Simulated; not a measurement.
# GeS (Pnma): how G0W0 depends on its starting point, part 2 of 2

How much of the starting functional survives in the G0W0 gap of GeS (Pnma)?

G0W0 on several functionals, plane waves, PAW. Known limits of the many-body steps: not at the basis limit; no spin-orbit coupling; coarse k mesh.

So far. Step 2 (G0W0 on PBE): The gap on the mesh goes from 1.13 eV to 1.60 eV, a correction of +0.47 eV. Between the two edge states, bare exchange in place of the xc potential would open the gap by 5.19 eV, and correlation takes back 4.72 eV.

In doubt: masses and optical values from hybrid runs of this build are listed as unsure (steps 3, 4), which bears on the screening that GW takes from such a start.

### 3. G0W0 on HSE06

One-shot GW remembers its start. Another functional's orbitals and levels show by how much.

This step: G0W0 on HSE06, plane waves, PAW.

input.yaml

```yaml
crystal:
  lattice:
    - [10.481, 0.0, 0.0]
    - [0.0, 3.646, 0.0]
    - [0.0, 0.0, 4.299]
  atoms:
    - { symbol: Ge, position: [0.1221, 0.25, 0.1277] }
    - { symbol: Ge, position: [0.3779, 0.75, 0.6277] }
    - { symbol: Ge, position: [0.6221, 0.25, 0.3723] }
    - { symbol: Ge, position: [0.8779, 0.75, 0.8723] }
    - { symbol: S, position: [0.8495, 0.25, 0.5023] }
    - { symbol: S, position: [0.6505, 0.75, 0.0023] }
    - { symbol: S, position: [0.3495, 0.25, 0.9977] }
    - { symbol: S, position: [0.1505, 0.75, 0.4977] }
kpoints:
  mp_grid: { grid: [2, 4, 4] }
hamiltonian:
  xc: hse06
scf:
  occupations: { method: fixed }
gw:
  n_empty_bands: 1055
  ecut_chi: 200.0
  qp_bands: [v2, c2]
  qp_kpoints: band_edges
  screening: { model: contour_deformation }
```

Started as:

```
$ dft run input.yaml --threads 2 --pin off --max-ram 92160MiB --backend cuda --events-out ev --progress --plain --runs-dir out --devices 1 --max-vram 13GiB  # rebuilt from the run's record
```

Numbers of over 12 decimals in the logs are rounded to 6 here.

The program printed:

```text
GPUs: using 1 of 1 available (devices: 1).
[...]
davidson cushion auto → on  (no smearing: the cushion is to keep the highest requested band from converging to the state above it; pin scf.eigensolver.cushion to override)
[...]
GPU FFT provider: cuFFT
GPU libraries: cuBLAS 13.8.2, cuFFT 12.4.0, cuSOLVER 12.3.4
Crystal: 8 atoms, lattice volume = 164.281 Å³
Basis set: ecut = 420 eV, 3225 PW (Γ)
Bands: 48, of which v1, the nominal top of the filled ones, is band 40 counted from 1 (39 counted from 0)
Symmetry: 8 space group operations
[...]
k-points: 18 of 32
[...]
GPU buffer pool allocated for 54000 grid points (all kernels)
[...]
SCF iter   1: F=—  HF=-20790.256609 eV  |F-HF|=—  |Δ(HF+E_count)|=         —  Δρ=2.01e-3  dr2=1.12e-2  ethr=1.77e-3  ⟨swp⟩=6.2  Hψ=3723  notcnv=0
[...]
SCF iter   4: F=-20790.255653 eV  HF=-20790.255611 eV  |F-HF|=4.21e-5  |Δ(HF+E_count)|=   2.68e-4  Δρ=1.60e-4  dr2=2.39e-5  ethr=1.71e-7  ⟨swp⟩=3.1  Hψ=2335  notcnv=0  defer=2
SCF 1 stopped early in 4 iterations: F = -20790.255653 eV  dr2 = 2.39e-5
[...]
GPU FFT provider: cuFFT
GPU libraries: cuBLAS 13.8.2, cuFFT 12.4.0, cuSOLVER 12.3.4
[...]
GPU buffer pool allocated for 54000 grid points (all kernels)
[...]
Free energy (F): -20795.362250 eV
Frozen-core exchange: fock
[...]
Internal energy: -20795.362250 eV  (E = F + TS)
E sigma→0 (E₀):  -20795.362250 eV
Fermi energy:    7.214256 eV
[...]
--- Band table (eV; the first three rows and the last of 18) ---
  k-point 0: bands = [... 36 lower, 5.2859, 6.2137, 6.2632, 7.2143, 8.9238, 10.4417, 10.6979]
  k-point 1: bands = [... 36 lower, 5.3817, 6.0454, 6.9600, 7.1456, 9.3681, 9.7850, 10.3431]
  k-point 2: bands = [... 36 lower, 6.2061, 6.2061, 7.1283, 7.1283, 9.5731, 9.5731, 10.4801]
  k-point 17: bands = [... 36 lower, 5.5624, 5.5624, 5.5624, 5.5624, 10.7478, 10.7478, 10.7478]
  guard bands above this table: 5 of the run's 48 bands. The solve was not asked for them (output.publish_guard_bands: true or output.eigenvalues: true publishes all)
[...]
0    39      6.2632   -16.6008     1.2276   -15.0723  0.7699     5.9612     5.9624  root
     0    40      7.2143   -17.0188     0.9551   -15.7648  0.7748     6.9144     6.9154  root
     0    41      8.9238    -8.2104    -3.6773   -11.7420  0.7981     8.7782     8.7780  root
     0    42     10.4417    -7.3246    -4.1230   -11.2698  0.7912    10.2642    10.2638  root
     1    39      6.9600   -16.7595     0.8901   -15.5725  0.7757     6.6621     6.6630  root
     1    40      7.1456   -17.0015     0.8274   -15.8601  0.7764     6.8305     6.8315  root
     1    41      9.3681    -8.1554    -3.8172   -11.8284  0.7958     9.2241     9.2239  root
     1    42      9.7850    -8.8606    -4.0056   -12.7049  0.7953     9.6239     9.6236  root
[...]
15    39      5.6117   -15.8683     1.2310   -14.3236  0.7702     5.2966     5.2980  root
    15    40      5.6117   -15.8683     1.2310   -14.3236  0.7702     5.2966     5.2980  root
    15    41      9.6759    -8.7470    -3.8610   -12.4524  0.7927     9.5206     9.5202  root
    15    42      9.6759    -8.7470    -3.8610   -12.4524  0.7927     9.5206     9.5202  root
```

Elapsed: 4.4 min, on 1 × NVIDIA H100 80GB HBM3 (shared by 6 runs) with 2 threads of AMD EPYC 7R13 (Zen 3), shared host; peak memory 5.5 GiB; 5.6 min of CPU time.

This step gave:

```
bands summed                                 : 1095
RPA ε∞ on this mesh (eigenvalues)            : 8.674, 9.089, 11.11
plane waves in the screening matrix          : 1057
q-points in the mesh                         : 32
G0W0 gap on the mesh                         : 1.863 eV
k of the valence top                         : 0, 0, 0
k of the conduction bottom                   : 0, 0, 0
starting gap on the mesh                     : 1.710 eV
Z at the valence top                         : 0.7748
Z at the conduction bottom                   : 0.7981
least direct G0W0 gap on the computed points : 1.863 eV
```

Against the run with 2×4×4 mesh, 1055 empty bands, screening to 200 eV on PBE, the gap moves by +0.26 eV, while the start moved by +0.58 eV.

### 4. G0W0 on PBE0

This step: G0W0 on PBE0, plane waves, PAW.

Changes to input.yaml since step 3:

```diff
@@ -17,3 +17,3 @@
 hamiltonian:
-  xc: hse06
+  xc: pbe0
 scf:
```

The program printed:

```text
GPUs: using 1 of 1 available (devices: 1).
[...]
GPU FFT provider: cuFFT
GPU libraries: cuBLAS 13.8.2, cuFFT 12.4.0, cuSOLVER 12.3.4
Crystal: 8 atoms, lattice volume = 164.281 Å³
Basis set: ecut = 420 eV, 3225 PW (Γ)
Bands: 48, of which v1, the nominal top of the filled ones, is band 40 counted from 1 (39 counted from 0)
Symmetry: 8 space group operations
[...]
k-points: 18 of 32
[...]
1    41      9.6981    -8.1331    -3.7439   -11.4907  0.8096     9.3129     9.3117  root
     1    42     10.1025    -8.8455    -3.9337   -12.3934  0.8089     9.7180     9.7167  root
[...]
15    39      5.2529   -15.9176     1.1506   -14.7120  0.7872     5.1979     5.1979  root
    15    40      5.2529   -15.9176     1.1506   -14.7120  0.7872     5.1979     5.1979  root
    15    41     10.0052    -8.7032    -3.7885   -12.0960  0.8067     9.6107     9.6094  root
    15    42     10.0052    -8.7032    -3.7885   -12.0960  0.8067     9.6107     9.6094  root
[key lines of the parts left out:]
Free energy (F): -20796.128411 eV
Fermi energy:    6.863906 eV
```

The job ended after 4.6 min (1 × NVIDIA H100 80GB HBM3 (shared by 6 runs) with 2 threads; peak memory 5.5 GiB; 5.9 min of CPU time).

Numbers from this step:

```
bands summed                                 : 1095
RPA ε∞ on this mesh (eigenvalues)            : 7.583, 7.963, 9.205
plane waves in the screening matrix          : 1057
G0W0 gap on the mesh                         : 2.022 eV
k of the valence top                         : 0, 0, 0
k of the conduction bottom                   : 0, 0, 0
starting gap on the mesh                     : 2.384 eV
least direct G0W0 gap on the computed points : 2.022 eV
```

Against the run with 2×4×4 mesh, 1055 empty bands, screening to 200 eV on HSE06, the gap moves by +0.16 eV, while the start moved by +0.67 eV.

### 5. The starts together

All on the 2×4×4 mesh with 1055 empty bands and screening to 200 eV. Times are wall times on 1 × NVIDIA H100 80GB HBM3 (shared by 6 runs) with 2 threads of AMD EPYC 7R13 (Zen 3), shared host, good to a factor of about two.

```csv
start,starting gap (eV),shift (eV),G0W0 gap (eV),RPA ε∞ (harmonic mean),"Z (valence, conduction)",time
PBE,1.13,+0.47,1.60,12.54,"0.75, 0.77",69 s
HSE06,1.71,+0.15,1.86,9.51,"0.77, 0.80",4.4 min
PBE0,2.38,−0.36,2.02,8.19,"0.79, 0.81",4.6 min
```

The parts of the quasiparticle energy at the two band edges (eV; QP = start + Σx + Σc − Vxc):

```csv
run,edge,start,Σx,Σc,Vxc,Z,QP
PBE,valence top,7.57,-17.00,1.00,-15.47,0.75,7.04
PBE,conduction bottom,8.69,-8.51,-3.72,-12.17,0.77,8.64
HSE06,valence top,7.21,-17.02,0.96,-15.76,0.77,6.92
HSE06,conduction bottom,8.92,-8.21,-3.68,-11.74,0.80,8.78
PBE0,valence top,6.86,-17.06,0.90,-16.14,0.79,6.84
PBE0,conduction bottom,9.25,-8.19,-3.61,-11.41,0.81,8.86
```

For a hybrid start, Vxc holds its share of exact exchange.

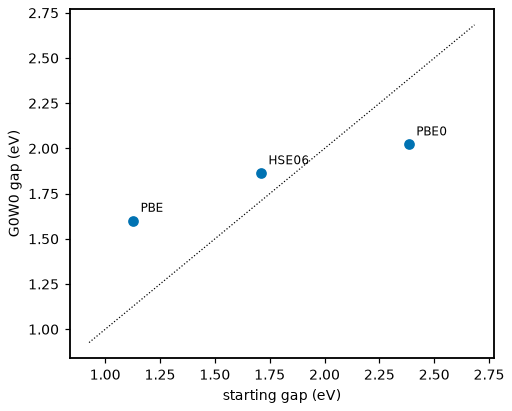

G0W0 gap against starting gap; on the dotted line the correction would vanish.

### 6. Outcome

```
G0W0@PBE     : 1.60 eV (start 1.13 eV)
G0W0@HSE06   : 1.86 eV (start 1.71 eV)
G0W0@PBE0    : 2.02 eV (start 2.38 eV)
known limits : not at the basis limit; no spin-orbit coupling; coarse k mesh
```

**Reading.** The starting gaps span 1.26 eV and the G0W0 gaps 0.42 eV. Between PBE and PBE0, 0.42 eV of the 1.26 eV survives, 34 %. PBE0 screens less than PBE (ε∞ 8.19 against 12.54). Of the 0.42 eV by which its G0W0 gap is higher, the correlation part gives +0.21 eV, and exchange with the one-particle terms, which follow the orbitals, +0.21 eV. On PBE0 the correction is negative: that start lies above its own G0W0 value. The smallest correction, +0.15 eV, is on HSE06, the start nearest to reproducing itself. Bands and cutoff are finite, so the gap is not at the basis limit. The miss can reach some tenths of an eV and take either sign; the mesh is an error of its own. The 2×4×4 mesh is coarse for this cell (its supercell is 15 Å along the shortest edge). The RPA ε∞ on it, from the PBE start, is 11.05, 11.57 and 16.02; such meshes misread the long-range screening, most where the gap is narrow. The program warns that the mesh is coarse for exact exchange, which bears on the hybrid start's gap. The many-body steps are scalar-relativistic: spin-orbit coupling is not in them.

[Paths, hosts, dates, memory and timing lines, banners, echoed tables and standing remarks are left out of the program output.]

[Logs are printed without paths, hosts, clocks, repeated set-up lines and the standing remarks that a program may print on its own settings, such as how far it seeks lower states.]

[Runs of the session that timed out or met a known fault of the program may be left out.]

[Cells called generated may have been cut or substituted from an entry of the Crystallography Open Database or the Materials Project.]

[Hosts, paths, dates, database ids (printed as entryN), source tags and the programs' standing remarks are cut or masked in the printed files.]
